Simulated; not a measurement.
# BNH₃ (quartet): B3LYP, r2SCAN0, wB97X-V over a scan of the distance B1–H4 along a hydrogen transfer, cc-pVDZ

How well do these functionals follow the top wave-function level for BNH₃ (quartet) over a scan of the distance B1–H4 along a hydrogen transfer?

Computed with an electronic-structure code, Gaussian basis. Level: cc-pVDZ, all electrons in the functionals.

The runs, in order: B3LYP, r2SCAN0, wB97X-V, at 1.110 Å; 1.194 Å; 1.239 Å; 1.285 Å; 1.330 Å; 1.376 Å; 1.422 Å; 1.467 Å; 1.513 Å.

15 further runs of the same task are left out: 6 for a known fault of the program, 1 for a mislabelled method, 7 that didn't finish, 1 set aside as unsound or not needed.

### 1 The geometry

The geometry derives from fragments relaxed apart (PBE0/def2-TZVP) and kept rigid, so it is no stationary point. A hydrogen atom is moved between rigid fragments.

5 atoms, charge 0, spin multiplicity 4.

Atoms are counted from 1 here; the program's logs count them from 0.

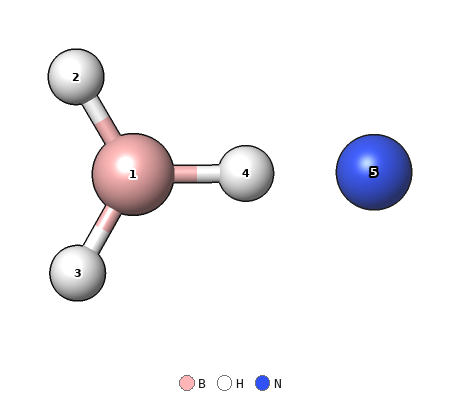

The geometry (boron pink, hydrogen white, nitrogen blue); atoms are numbered from 1 in the order of the file.

No dispersion term is added; wB97X-V holds VV10 nonlocal correlation. B3LYP takes the VWN-RPA correlation.

The geometry shown and the zero of energy belong to the point 1.194 Å. The yardstick, UCCSDT(Q), and other wave-function levels (R restricted, U unrestricted, valence and pair active spaces) come from earlier runs.

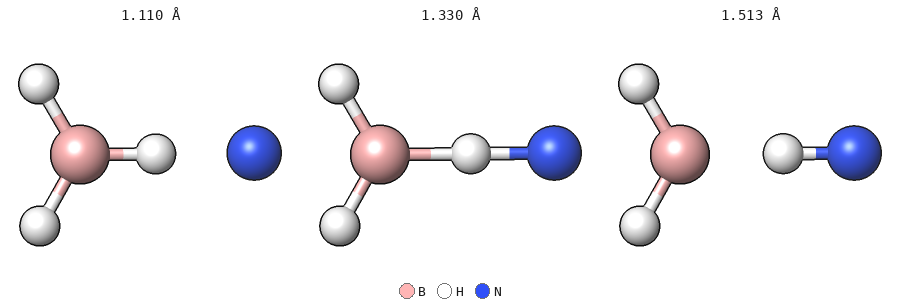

Three points of the scan; sticks are drawn by distance.

### 2 B3LYP, 1.110 Å

Contents of in.yaml:

```yaml
crystal:
  periodic: [false, false, false]
  atoms:
    - {symbol: B, position_ang: [-1.281359, 0.000000, 0.000000]}
    - {symbol: H, position_ang: [-1.878092, 1.033571, 0.000000]}
    - {symbol: H, position_ang: [-1.878092, -1.033571, 0.000000]}
    - {symbol: H, position_ang: [-0.171359, 0.000000, 0.000000]}
    - {symbol: N, position_ang: [1.271641, 0.000000, 0.000000]}
basis:
  gaussian: {orbitals: cc-pVDZ}
magnetization: {spin_polarized: true, initial_magnetization: 3}
hamiltonian: {xc: {name: B3LYP}}
```

Run with:

```
$ dft run in.yaml --threads 1 --pin off --events-out ev --progress --plain --max-ram 2393MiB
```

What it wrote, cut to the lines that bear on the results:

```text
Functional definition: B3LYP
  name "B3LYP"
  cite "Stephens, Devlin, Chabalowski & Frisch, J. Phys. Chem. 98, 11623 (1994) doi:10.1021/j100096a001"
  cite "Becke, Phys. Rev. A 38, 3098 (1988) doi:10.1103/PhysRevA.38.3098"
  cite "Lee, Yang & Parr, Phys. Rev. B 37, 785 (1988) doi:10.1103/PhysRevB.37.785"
  cite "Vosko, Wilk & Nusair, Can. J. Phys. 58, 1200 (1980) doi:10.1139/p80-159"
[...]
397 factors; integrals over basis functions are off by at most 1.3e-3 eV
[...]
mean field -2208.58606937 eV, -81.1640410158 hartree, gradient 3.3e-5 eV, S^2 3.754091; 0 other end points of the search recorded, 0 dependent functions left out
reference -2208.58624730 eV, -81.1640475549 hartree; 9, 6 occupied and 34, 37 virtual orbitals, 397 factors
Total energy: -2208.58624730 eV, -81.1640475549 hartree
```

It took 0.63 s on 1 thread of Arm Neoverse V2, shared host.

From the report: ⟨S²⟩ of the determinant 3.754 (pure quartet: 3.75).

### 3 B3LYP, 1.194 Å

Contents of in.yaml:

```yaml
crystal:
  periodic: [false, false, false]
  atoms:
    - {symbol: B, position_ang: [-1.284380, 0.000000, 0.000000]}
    - {symbol: H, position_ang: [-1.881114, 1.033571, 0.000000]}
    - {symbol: H, position_ang: [-1.881114, -1.033571, 0.000000]}
    - {symbol: H, position_ang: [-0.090915, 0.000000, 0.000000]}
    - {symbol: N, position_ang: [1.268620, 0.000000, 0.000000]}
basis:
  gaussian: {orbitals: cc-pVDZ}
magnetization: {spin_polarized: true, initial_magnetization: 3}
hamiltonian: {xc: {name: B3LYP}}
```

The command is unchanged.

What it wrote, cut to the lines that bear on the results:

```text
Functional definition: B3LYP
  name "B3LYP"
  cite "Stephens, Devlin, Chabalowski & Frisch, J. Phys. Chem. 98, 11623 (1994) doi:10.1021/j100096a001"
  cite "Becke, Phys. Rev. A 38, 3098 (1988) doi:10.1103/PhysRevA.38.3098"
  cite "Lee, Yang & Parr, Phys. Rev. B 37, 785 (1988) doi:10.1103/PhysRevB.37.785"
  cite "Vosko, Wilk & Nusair, Can. J. Phys. 58, 1200 (1980) doi:10.1139/p80-159"
[...]
397 factors; integrals over basis functions are off by at most 1.2e-3 eV
[...]
mean field -2208.64232724 eV, -81.1661084547 hartree, gradient 3.6e-5 eV, S^2 3.755142; 0 other end points of the search recorded, 0 dependent functions left out
reference -2208.64250593 eV, -81.1661150213 hartree; 9, 6 occupied and 34, 37 virtual orbitals, 397 factors
Total energy: -2208.64250593 eV, -81.1661150213 hartree
```

Run time: 0.63 s. Hardware: 1 thread of Arm Neoverse V2, shared host.

From the report: ⟨S²⟩ of the determinant 3.755 (pure quartet: 3.75).

### 4 B3LYP, 1.239 Å

Contents of in.yaml:

```yaml
crystal:
  periodic: [false, false, false]
  atoms:
    - {symbol: B, position_ang: [-1.286029, 0.000000, 0.000000]}
    - {symbol: H, position_ang: [-1.882762, 1.033571, 0.000000]}
    - {symbol: H, position_ang: [-1.882762, -1.033571, 0.000000]}
    - {symbol: H, position_ang: [-0.047029, 0.000000, 0.000000]}
    - {symbol: N, position_ang: [1.266971, 0.000000, 0.000000]}
basis:
  gaussian: {orbitals: cc-pVDZ}
magnetization: {spin_polarized: true, initial_magnetization: 3}
hamiltonian: {xc: {name: B3LYP}}
```

Launched as before.

What it wrote, cut to the lines that bear on the results:

```text
Functional definition: B3LYP
  name "B3LYP"
  cite "Stephens, Devlin, Chabalowski & Frisch, J. Phys. Chem. 98, 11623 (1994) doi:10.1021/j100096a001"
  cite "Becke, Phys. Rev. A 38, 3098 (1988) doi:10.1103/PhysRevA.38.3098"
  cite "Lee, Yang & Parr, Phys. Rev. B 37, 785 (1988) doi:10.1103/PhysRevB.37.785"
  cite "Vosko, Wilk & Nusair, Can. J. Phys. 58, 1200 (1980) doi:10.1139/p80-159"
[...]
397 factors; integrals over basis functions are off by at most 1.2e-3 eV
[...]
mean field -2208.61579462 eV, -81.1651333989 hartree, gradient 3.8e-5 eV, S^2 3.755824; 0 other end points of the search recorded, 0 dependent functions left out
reference -2208.61597378 eV, -81.1651399826 hartree; 9, 6 occupied and 34, 37 virtual orbitals, 397 factors
Total energy: -2208.61597378 eV, -81.1651399826 hartree
```

Wall time 0.63 s (1 thread of Arm Neoverse V2, shared host).

From the report: ⟨S²⟩ of the determinant 3.756 (pure quartet: 3.75).

From 1.194 Å: +2.6 kJ/mol.

### 5 B3LYP, 1.285 Å

Contents of in.yaml:

```yaml
crystal:
  periodic: [false, false, false]
  atoms:
    - {symbol: B, position_ang: [-1.287694, 0.000000, 0.000000]}
    - {symbol: H, position_ang: [-1.884428, 1.033571, 0.000000]}
    - {symbol: H, position_ang: [-1.884428, -1.033571, 0.000000]}
    - {symbol: H, position_ang: [-0.002694, 0.000000, 0.000000]}
    - {symbol: N, position_ang: [1.265306, 0.000000, 0.000000]}
basis:
  gaussian: {orbitals: cc-pVDZ}
magnetization: {spin_polarized: true, initial_magnetization: 3}
hamiltonian: {xc: {name: B3LYP}}
```

Same command.

What it wrote, cut to the lines that bear on the results:

```text
Functional definition: B3LYP
  name "B3LYP"
  cite "Stephens, Devlin, Chabalowski & Frisch, J. Phys. Chem. 98, 11623 (1994) doi:10.1021/j100096a001"
  cite "Becke, Phys. Rev. A 38, 3098 (1988) doi:10.1103/PhysRevA.38.3098"
  cite "Lee, Yang & Parr, Phys. Rev. B 37, 785 (1988) doi:10.1103/PhysRevB.37.785"
  cite "Vosko, Wilk & Nusair, Can. J. Phys. 58, 1200 (1980) doi:10.1139/p80-159"
[...]
397 factors; integrals over basis functions are off by at most 1.2e-3 eV
[...]
mean field -2208.56682625 eV, -81.1633338445 hartree, gradient 3.9e-5 eV, S^2 3.756504; 0 other end points of the search recorded, 0 dependent functions left out
reference -2208.56700591 eV, -81.1633404468 hartree; 9, 6 occupied and 34, 37 virtual orbitals, 397 factors
Total energy: -2208.56700591 eV, -81.1633404468 hartree
```

Wall time 0.66 s (1 thread of Arm Neoverse V2, shared host).

From the report: ⟨S²⟩ of the determinant 3.757 (pure quartet: 3.75).

From 1.194 Å: +7.3 kJ/mol.

### 6 B3LYP, 1.330 Å

Contents of in.yaml:

```yaml
crystal:
  periodic: [false, false, false]
  atoms:
    - {symbol: B, position_ang: [-1.289323, 0.000000, 0.000000]}
    - {symbol: H, position_ang: [-1.886057, 1.033571, 0.000000]}
    - {symbol: H, position_ang: [-1.886057, -1.033571, 0.000000]}
    - {symbol: H, position_ang: [0.040677, 0.000000, 0.000000]}
    - {symbol: N, position_ang: [1.263677, 0.000000, 0.000000]}
basis:
  gaussian: {orbitals: cc-pVDZ}
magnetization: {spin_polarized: true, initial_magnetization: 3}
hamiltonian: {xc: {name: B3LYP}}
```

Launched as before.

What it wrote, cut to the lines that bear on the results:

```text
Functional definition: B3LYP
  name "B3LYP"
  cite "Stephens, Devlin, Chabalowski & Frisch, J. Phys. Chem. 98, 11623 (1994) doi:10.1021/j100096a001"
  cite "Becke, Phys. Rev. A 38, 3098 (1988) doi:10.1103/PhysRevA.38.3098"
  cite "Lee, Yang & Parr, Phys. Rev. B 37, 785 (1988) doi:10.1103/PhysRevB.37.785"
  cite "Vosko, Wilk & Nusair, Can. J. Phys. 58, 1200 (1980) doi:10.1139/p80-159"
[...]
397 factors; integrals over basis functions are off by at most 1.4e-3 eV
[...]
mean field -2208.50763617 eV, -81.1611586490 hartree, gradient 4.1e-5 eV, S^2 3.757056; 1 other end points of the search recorded, 0 dependent functions left out
reference -2208.50781634 eV, -81.1611652703 hartree; 9, 6 occupied and 34, 37 virtual orbitals, 397 factors
Total energy: -2208.50781634 eV, -81.1611652703 hartree
```

Run time: 0.69 s. Hardware: 1 thread of Arm Neoverse V2, shared host.

From the report: ⟨S²⟩ of the determinant 3.757 (pure quartet: 3.75).

From 1.194 Å: +13.0 kJ/mol.

### 7 B3LYP, 1.376 Å

Contents of in.yaml:

```yaml
crystal:
  periodic: [false, false, false]
  atoms:
    - {symbol: B, position_ang: [-1.290989, 0.000000, 0.000000]}
    - {symbol: H, position_ang: [-1.887722, 1.033571, 0.000000]}
    - {symbol: H, position_ang: [-1.887722, -1.033571, 0.000000]}
    - {symbol: H, position_ang: [0.085011, 0.000000, 0.000000]}
    - {symbol: N, position_ang: [1.262011, 0.000000, 0.000000]}
basis:
  gaussian: {orbitals: cc-pVDZ}
magnetization: {spin_polarized: true, initial_magnetization: 3}
hamiltonian: {xc: {name: B3LYP}}
```

Launched as before.

What it wrote, cut to the lines that bear on the results:

```text
Functional definition: B3LYP
  name "B3LYP"
  cite "Stephens, Devlin, Chabalowski & Frisch, J. Phys. Chem. 98, 11623 (1994) doi:10.1021/j100096a001"
  cite "Becke, Phys. Rev. A 38, 3098 (1988) doi:10.1103/PhysRevA.38.3098"
  cite "Lee, Yang & Parr, Phys. Rev. B 37, 785 (1988) doi:10.1103/PhysRevB.37.785"
  cite "Vosko, Wilk & Nusair, Can. J. Phys. 58, 1200 (1980) doi:10.1139/p80-159"
[...]
399 factors; integrals over basis functions are off by at most 9.1e-4 eV
[...]
mean field -2208.44159023 eV, -81.1587315054 hartree, gradient 4.0e-5 eV, S^2 3.757398; 2 other end points of the search recorded, 0 dependent functions left out
reference -2208.44177092 eV, -81.1587381456 hartree; 9, 6 occupied and 34, 37 virtual orbitals, 399 factors
Total energy: -2208.44177092 eV, -81.1587381456 hartree
```

Wall time 0.72 s (1 thread of Arm Neoverse V2, shared host).

From the report: ⟨S²⟩ of the determinant 3.757 (pure quartet: 3.75).

From 1.194 Å: +19.4 kJ/mol.

### 8 B3LYP, 1.422 Å

Contents of in.yaml:

```yaml
crystal:
  periodic: [false, false, false]
  atoms:
    - {symbol: B, position_ang: [-1.292654, 0.000000, 0.000000]}
    - {symbol: H, position_ang: [-1.889387, 1.033571, 0.000000]}
    - {symbol: H, position_ang: [-1.889387, -1.033571, 0.000000]}
    - {symbol: H, position_ang: [0.129346, 0.000000, 0.000000]}
    - {symbol: N, position_ang: [1.260346, 0.000000, 0.000000]}
basis:
  gaussian: {orbitals: cc-pVDZ}
magnetization: {spin_polarized: true, initial_magnetization: 3}
hamiltonian: {xc: {name: B3LYP}}
```

The command is unchanged.

What it wrote, cut to the lines that bear on the results:

```text
Functional definition: B3LYP
  name "B3LYP"
  cite "Stephens, Devlin, Chabalowski & Frisch, J. Phys. Chem. 98, 11623 (1994) doi:10.1021/j100096a001"
  cite "Becke, Phys. Rev. A 38, 3098 (1988) doi:10.1103/PhysRevA.38.3098"
  cite "Lee, Yang & Parr, Phys. Rev. B 37, 785 (1988) doi:10.1103/PhysRevB.37.785"
  cite "Vosko, Wilk & Nusair, Can. J. Phys. 58, 1200 (1980) doi:10.1139/p80-159"
[...]
399 factors; integrals over basis functions are off by at most 8.5e-4 eV
[...]
mean field -2208.37018882 eV, -81.1561075521 hartree, gradient 3.5e-5 eV, S^2 3.757455; 1 other end points of the search recorded, 0 dependent functions left out
reference -2208.37037000 eV, -81.1561142103 hartree; 9, 6 occupied and 34, 37 virtual orbitals, 399 factors
Total energy: -2208.37037000 eV, -81.1561142103 hartree
```

Run time: 0.69 s. Hardware: 1 thread of Arm Neoverse V2, shared host.

From the report: ⟨S²⟩ of the determinant 3.757 (pure quartet: 3.75).

From 1.194 Å: +26.3 kJ/mol.

### 9 B3LYP, 1.467 Å

Contents of in.yaml:

```yaml
crystal:
  periodic: [false, false, false]
  atoms:
    - {symbol: B, position_ang: [-1.294283, 0.000000, 0.000000]}
    - {symbol: H, position_ang: [-1.891016, 1.033571, 0.000000]}
    - {symbol: H, position_ang: [-1.891016, -1.033571, 0.000000]}
    - {symbol: H, position_ang: [0.172717, 0.000000, 0.000000]}
    - {symbol: N, position_ang: [1.258717, 0.000000, 0.000000]}
basis:
  gaussian: {orbitals: cc-pVDZ}
magnetization: {spin_polarized: true, initial_magnetization: 3}
hamiltonian: {xc: {name: B3LYP}}
```

The command is unchanged.

What it wrote, cut to the lines that bear on the results:

```text
Functional definition: B3LYP
  name "B3LYP"
  cite "Stephens, Devlin, Chabalowski & Frisch, J. Phys. Chem. 98, 11623 (1994) doi:10.1021/j100096a001"
  cite "Becke, Phys. Rev. A 38, 3098 (1988) doi:10.1103/PhysRevA.38.3098"
  cite "Lee, Yang & Parr, Phys. Rev. B 37, 785 (1988) doi:10.1103/PhysRevB.37.785"
  cite "Vosko, Wilk & Nusair, Can. J. Phys. 58, 1200 (1980) doi:10.1139/p80-159"
[...]
397 factors; integrals over basis functions are off by at most 1.4e-3 eV
[...]
mean field -2208.28873049 eV, -81.1531140135 hartree, gradient 3.2e-5 eV, S^2 3.757255; 1 other end points of the search recorded, 0 dependent functions left out
reference -2208.28891212 eV, -81.1531206885 hartree; 9, 6 occupied and 34, 37 virtual orbitals, 397 factors
Total energy: -2208.28891212 eV, -81.1531206885 hartree
```

Run time: 0.69 s. Hardware: 1 thread of Arm Neoverse V2, shared host.

From the report: ⟨S²⟩ of the determinant 3.757 (pure quartet: 3.75).

From 1.194 Å: +34.1 kJ/mol.

### 10 B3LYP, 1.513 Å

Contents of in.yaml:

```yaml
crystal:
  periodic: [false, false, false]
  atoms:
    - {symbol: B, position_ang: [-1.295948, 0.000000, 0.000000]}
    - {symbol: H, position_ang: [-1.892682, 1.033571, 0.000000]}
    - {symbol: H, position_ang: [-1.892682, -1.033571, 0.000000]}
    - {symbol: H, position_ang: [0.217052, 0.000000, 0.000000]}
    - {symbol: N, position_ang: [1.257052, 0.000000, 0.000000]}
basis:
  gaussian: {orbitals: cc-pVDZ}
magnetization: {spin_polarized: true, initial_magnetization: 3}
hamiltonian: {xc: {name: B3LYP}}
```

Launched as before.

What it wrote, cut to the lines that bear on the results:

```text
Functional definition: B3LYP
  name "B3LYP"
  cite "Stephens, Devlin, Chabalowski & Frisch, J. Phys. Chem. 98, 11623 (1994) doi:10.1021/j100096a001"
  cite "Becke, Phys. Rev. A 38, 3098 (1988) doi:10.1103/PhysRevA.38.3098"
  cite "Lee, Yang & Parr, Phys. Rev. B 37, 785 (1988) doi:10.1103/PhysRevB.37.785"
  cite "Vosko, Wilk & Nusair, Can. J. Phys. 58, 1200 (1980) doi:10.1139/p80-159"
[...]
397 factors; integrals over basis functions are off by at most 1.2e-3 eV
[...]
mean field -2208.17940719 eV, -81.1490964563 hartree, gradient 2.8e-5 eV, S^2 3.756872; 1 other end points of the search recorded, 0 dependent functions left out
reference -2208.17958929 eV, -81.1491031487 hartree; 9, 6 occupied and 34, 37 virtual orbitals, 397 factors
Total energy: -2208.17958929 eV, -81.1491031487 hartree
```

Run time: 0.69 s. Hardware: 1 thread of Arm Neoverse V2, shared host.

From the report: ⟨S²⟩ of the determinant 3.757 (pure quartet: 3.75).

From 1.194 Å: +44.7 kJ/mol.

### 11 r2SCAN0, 1.110 Å

Contents of in.yaml:

```yaml
crystal:
  periodic: [false, false, false]
  atoms:
    - {symbol: B, position_ang: [-1.281359, 0.000000, 0.000000]}
    - {symbol: H, position_ang: [-1.878092, 1.033571, 0.000000]}
    - {symbol: H, position_ang: [-1.878092, -1.033571, 0.000000]}
    - {symbol: H, position_ang: [-0.171359, 0.000000, 0.000000]}
    - {symbol: N, position_ang: [1.271641, 0.000000, 0.000000]}
basis:
  gaussian: {orbitals: cc-pVDZ}
magnetization: {spin_polarized: true, initial_magnetization: 3}
hamiltonian: {xc: {name: r2SCAN0}}
```

The command is unchanged.

What it wrote, cut to the lines that bear on the results:

```text
Functional definition: r2SCAN0
  name "r2SCAN0"
  cite "Bursch, Neugebauer, Ehlert & Grimme, J. Chem. Phys. 156, 134105 (2022) doi:10.1063/5.0086040"
  cite "Furness, Kaplan, Ning, Perdew & Sun, J. Phys. Chem. Lett. 11, 8208 (2020) doi:10.1021/acs.jpclett.0c02405"
  cite "Furness, Kaplan, Ning, Perdew & Sun, J. Phys. Chem. Lett. 11, 9248 (2020) doi:10.1021/acs.jpclett.0c03077"
  parent r2scan
[...]
397 factors; integrals over basis functions are off by at most 1.3e-3 eV
[...]
mean field -2207.07189324 eV, -81.1083960694 hartree, gradient 9.2e-6 eV, S^2 3.756845; 0 other end points of the search recorded, 0 dependent functions left out
reference -2207.07189937 eV, -81.1083962948 hartree; 9, 6 occupied and 34, 37 virtual orbitals, 397 factors
Total energy: -2207.07189937 eV, -81.1083962948 hartree
```

Wall time 1.3 s (1 thread of Arm Neoverse V2, shared host).

From the report: ⟨S²⟩ of the determinant 3.757 (pure quartet: 3.75).

### 12 r2SCAN0, 1.194 Å

Contents of in.yaml:

```yaml
crystal:
  periodic: [false, false, false]
  atoms:
    - {symbol: B, position_ang: [-1.284380, 0.000000, 0.000000]}
    - {symbol: H, position_ang: [-1.881114, 1.033571, 0.000000]}
    - {symbol: H, position_ang: [-1.881114, -1.033571, 0.000000]}
    - {symbol: H, position_ang: [-0.090915, 0.000000, 0.000000]}
    - {symbol: N, position_ang: [1.268620, 0.000000, 0.000000]}
basis:
  gaussian: {orbitals: cc-pVDZ}
magnetization: {spin_polarized: true, initial_magnetization: 3}
hamiltonian: {xc: {name: r2SCAN0}}
```

Same command.

What it wrote, cut to the lines that bear on the results:

```text
Functional definition: r2SCAN0
  name "r2SCAN0"
  cite "Bursch, Neugebauer, Ehlert & Grimme, J. Chem. Phys. 156, 134105 (2022) doi:10.1063/5.0086040"
  cite "Furness, Kaplan, Ning, Perdew & Sun, J. Phys. Chem. Lett. 11, 8208 (2020) doi:10.1021/acs.jpclett.0c02405"
  cite "Furness, Kaplan, Ning, Perdew & Sun, J. Phys. Chem. Lett. 11, 9248 (2020) doi:10.1021/acs.jpclett.0c03077"
  parent r2scan
[...]
397 factors; integrals over basis functions are off by at most 1.2e-3 eV
[...]
mean field -2207.11336497 eV, -81.1099201275 hartree, gradient 7.3e-5 eV, S^2 3.758820; 0 other end points of the search recorded, 0 dependent functions left out
reference -2207.11337112 eV, -81.1099203533 hartree; 9, 6 occupied and 34, 37 virtual orbitals, 397 factors
Total energy: -2207.11337112 eV, -81.1099203533 hartree
```

Run time: 1.4 s. Hardware: 1 thread of Arm Neoverse V2, shared host.

From the report: ⟨S²⟩ of the determinant 3.759 (pure quartet: 3.75).

### 13 r2SCAN0, 1.239 Å

Contents of in.yaml:

```yaml
crystal:
  periodic: [false, false, false]
  atoms:
    - {symbol: B, position_ang: [-1.286029, 0.000000, 0.000000]}
    - {symbol: H, position_ang: [-1.882762, 1.033571, 0.000000]}
    - {symbol: H, position_ang: [-1.882762, -1.033571, 0.000000]}
    - {symbol: H, position_ang: [-0.047029, 0.000000, 0.000000]}
    - {symbol: N, position_ang: [1.266971, 0.000000, 0.000000]}
basis:
  gaussian: {orbitals: cc-pVDZ}
magnetization: {spin_polarized: true, initial_magnetization: 3}
hamiltonian: {xc: {name: r2SCAN0}}
```

Launched as before.

What it wrote, cut to the lines that bear on the results:

```text
Functional definition: r2SCAN0
  name "r2SCAN0"
  cite "Bursch, Neugebauer, Ehlert & Grimme, J. Chem. Phys. 156, 134105 (2022) doi:10.1063/5.0086040"
  cite "Furness, Kaplan, Ning, Perdew & Sun, J. Phys. Chem. Lett. 11, 8208 (2020) doi:10.1021/acs.jpclett.0c02405"
  cite "Furness, Kaplan, Ning, Perdew & Sun, J. Phys. Chem. Lett. 11, 9248 (2020) doi:10.1021/acs.jpclett.0c03077"
  parent r2scan
[...]
397 factors; integrals over basis functions are off by at most 1.2e-3 eV
[...]
mean field -2207.07605238 eV, -81.1085489152 hartree, gradient 1.5e-5 eV, S^2 3.760116; 0 other end points of the search recorded, 0 dependent functions left out
reference -2207.07605854 eV, -81.1085491415 hartree; 9, 6 occupied and 34, 37 virtual orbitals, 397 factors
Total energy: -2207.07605854 eV, -81.1085491415 hartree
```

It took 1.4 s on 1 thread of Arm Neoverse V2, shared host.

From the report: ⟨S²⟩ of the determinant 3.760 (pure quartet: 3.75).

From 1.194 Å: +3.6 kJ/mol.

### 14 r2SCAN0, 1.285 Å

Contents of in.yaml:

```yaml
crystal:
  periodic: [false, false, false]
  atoms:
    - {symbol: B, position_ang: [-1.287694, 0.000000, 0.000000]}
    - {symbol: H, position_ang: [-1.884428, 1.033571, 0.000000]}
    - {symbol: H, position_ang: [-1.884428, -1.033571, 0.000000]}
    - {symbol: H, position_ang: [-0.002694, 0.000000, 0.000000]}
    - {symbol: N, position_ang: [1.265306, 0.000000, 0.000000]}
basis:
  gaussian: {orbitals: cc-pVDZ}
magnetization: {spin_polarized: true, initial_magnetization: 3}
hamiltonian: {xc: {name: r2SCAN0}}
```

Launched as before.

What it wrote, cut to the lines that bear on the results:

```text
Functional definition: r2SCAN0
  name "r2SCAN0"
  cite "Bursch, Neugebauer, Ehlert & Grimme, J. Chem. Phys. 156, 134105 (2022) doi:10.1063/5.0086040"
  cite "Furness, Kaplan, Ning, Perdew & Sun, J. Phys. Chem. Lett. 11, 8208 (2020) doi:10.1021/acs.jpclett.0c02405"
  cite "Furness, Kaplan, Ning, Perdew & Sun, J. Phys. Chem. Lett. 11, 9248 (2020) doi:10.1021/acs.jpclett.0c03077"
  parent r2scan
[...]
397 factors; integrals over basis functions are off by at most 1.2e-3 eV
[...]
mean field -2207.01557766 eV, -81.1063265103 hartree, gradient 1.6e-5 eV, S^2 3.761455; 0 other end points of the search recorded, 0 dependent functions left out
reference -2207.01558384 eV, -81.1063267372 hartree; 9, 6 occupied and 34, 37 virtual orbitals, 397 factors
Total energy: -2207.01558384 eV, -81.1063267372 hartree
```

It took 1.4 s on 1 thread of Arm Neoverse V2, shared host.

From the report: ⟨S²⟩ of the determinant 3.761 (pure quartet: 3.75).

From 1.194 Å: +9.4 kJ/mol.

[end of part 1 of 3]
